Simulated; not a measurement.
# The band structure of InSe, by element

A single layer of InSe with a hexagonal cell, 5.5 Å from its lowest to its highest nuclei; a = 4.000 Å in the plane. A PBE calculation with spin–orbit coupling by the program (a plane-wave cutoff of 300 eV and 12 × 12 × 1 k-points). The size of the dots shows how much of each state lies on each element, as shares of the weight projected on atoms.

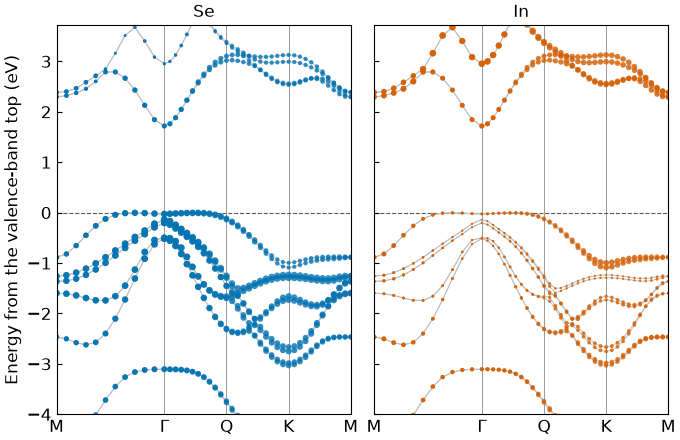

At the valence-band top, between Q and Γ (about 45 % of the way from Q), 78 % of the weight lies on Se and 22 % on In. At the conduction-band bottom, at Γ, 51 % of the weight lies on In and 49 % on Se. On the lines shown, the highest filled state is between Q and Γ (about 45 % of the way from Q), the lowest empty one at Γ. That makes an indirect gap of 1.72 eV. Vertical transitions start at 1.74 eV, at Γ. Another maximum, between Γ and M (about 27 % of the way from Γ), lies only 4 meV lower. Gaps from PBE tend to fall short of measured ones, often by a third or more.

Cost of the run (SCF, fields at the nuclei and bands, PBE, spin-orbit, InSe, 4 atoms, k-mesh 12×12×1, cutoff 300 eV): 61 s of wall time on 4 threads of Arm Neoverse V1, shared host.
